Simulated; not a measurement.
**PbF2 (Fm-3m): supercell folding check**

A script is to give a supercell folding check; the system is PbF2 (Fm-3m).

The COD entry's cell or inner coordinates are ideal or old and differ from later refinements, so a difference from it is no clean test against experiment.

Computed with an electronic-structure code, driven from Python. Level of theory: DFT PBE, plane waves, PAW.

**1. The system**

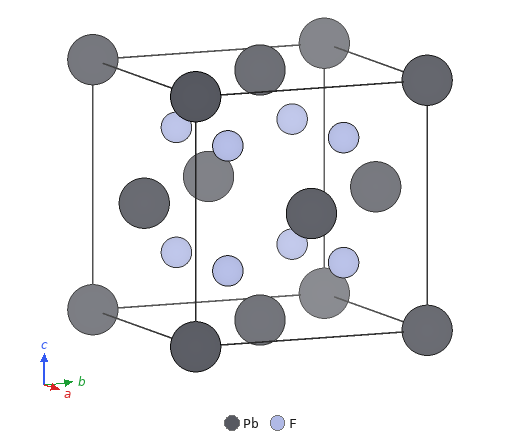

The starting structure, viewed slightly off an axis; lead dark grey, fluorine light blue. The cell is the conventional one. Atoms on cell faces are repeated.

The script holds or builds the structure itself.

**2. The script**

run_fold.py

```python
"""Band folding check for PbF2."""

import dft as az

xtal = (
    az.Lattice.of([0.0, 2.96366, 2.96366], [2.96366, 0.0, 2.96366], [2.96366, 2.96366, 0.0])
    .atom("Pb", [0.0, 0.0, 0.0])
    .atom("F", [0.25, 0.25, 0.25])
    .atom("F", [0.75, 0.75, 0.75])
)

# the mesh shrinks as the cell grows, so that all cells sample the same points
mesh = (4, 4, 4)
rows = []
for repeats in [(1, 1, 1), (1, 1, 2)]:
    model = (
        xtal.supercell(*repeats).calculation()
        .functional("PBE")
        .occupations("Fixed")
        .scf(tolerance=1e-08)
        .kpoints(*(k // n for k, n in zip(mesh, repeats)))
    )
    data = model.run(threads=1).report
    n = len(data["lattice"]["sites"])
    rows.append((repeats, n, data["free_energy_ev"] / n, data["fermi_energy_ev"], data["n_kpoints"], data["n_symmetry_ops"]))
lines = [",".join(["repeats", "atoms", "F/atom eV", "Fermi level eV", "k-points", "symmetry operations"])] + [",".join(f"{v:.4f}" if isinstance(v, float) else str(v) for v in row) for row in rows]
print("\n".join(lines))
with open("fold.csv", "w") as handle:
    handle.write("\n".join(lines) + "\n")
```

**3. What the engine is handed**

The package turns the script's settings into the engine's input (first run):

```yaml
crystal:
  lattice:
    - [0.0, 2.96366, 2.96366]
    - [2.96366, 0.0, 2.96366]
    - [2.96366, 2.96366, 0.0]
  atoms:
    - { symbol: Pb, position: [0.0, 0.0, 0.0] }
    - { symbol: F, position: [0.25, 0.25, 0.25] }
    - { symbol: F, position: [0.75, 0.75, 0.75] }
kpoints:
  mp_grid:
    grid: [4, 4, 4]
hamiltonian:
  xc: pbe
scf:
  convergence:
    dr2_threshold: 1.0e-08
  occupations:
    method: fixed
```

**4. Running it**

The run is started by

```sh
$ python run_fold.py
```

Log:

```text
DeckWarning: basis.ecutwfc = 420 eV, auto-derived from the records' recommended cutoffs: set by Pb (normal level)
repeats,atoms,F/atom eV,Fermi level eV,k-points,symmetry operations
(1, 1, 1),3,-4508.2317,5.0301,8,48
(1, 1, 2),6,-4508.2317,5.0301,8,24
```

(Warnings from the package without file and line.)

Wall time 2.2 s (1 thread of Arm Neoverse V1, shared host); peak memory 0.38 GiB.

**5. What changed from run to run**

The engine's inputs for the other runs:

Run 2, against run 1:

```diff
@@ -9,0 +10 @@
+  supercell: [1, 1, 2]
@@ -12 +13 @@
-    grid: [4, 4, 4]
+    grid: [4, 4, 2]
```

**6. What the script built**

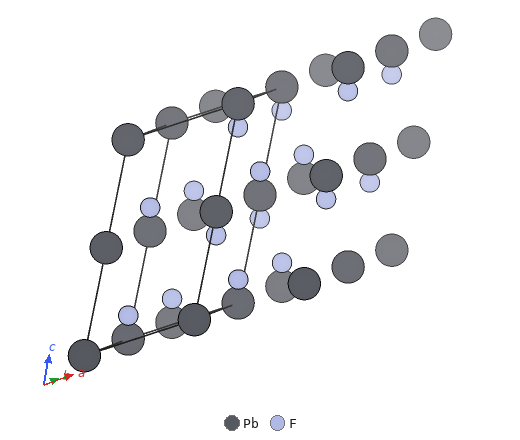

The cell of run 2 as the script built it (6 atoms; lead dark grey, fluorine light blue).

**7. The runs side by side**

From the records of these 2 runs:

| run | system | k mesh | energy from run 2 (meV/atom) | gap on the mesh (eV) | SCF cycles | CPU time (s) |
| --- | --- | --- | --- | --- | --- | --- |
| 1 | PbF2 (3 atoms) | [4, 4, 4] | 0.00 | 4.42 | 6 | 0.5 |
| 2 | PbF2 (6 atoms) | [4, 4, 2] | 0.00 | 4.42 | 6 | 1.1 |

**8. Summary of results**

| quantity | value |
| --- | --- |
| runs compared | 2 |
| largest difference per atom | 0.000 meV |

In words: Cells and meshes that sample the same points give the same energy per atom. Reading the output:
- Energy and stress may still move on a finer k-point mesh.
- Of the deposited cell: the entry's cell lengths or inner coordinates differ somewhat from later room-temperature determinations.
- Spin-orbit coupling, which matters for elements this heavy, is left out.
- The count of operations in a supercell holds its pure translations too, and an uneven repeat can lower the point group.
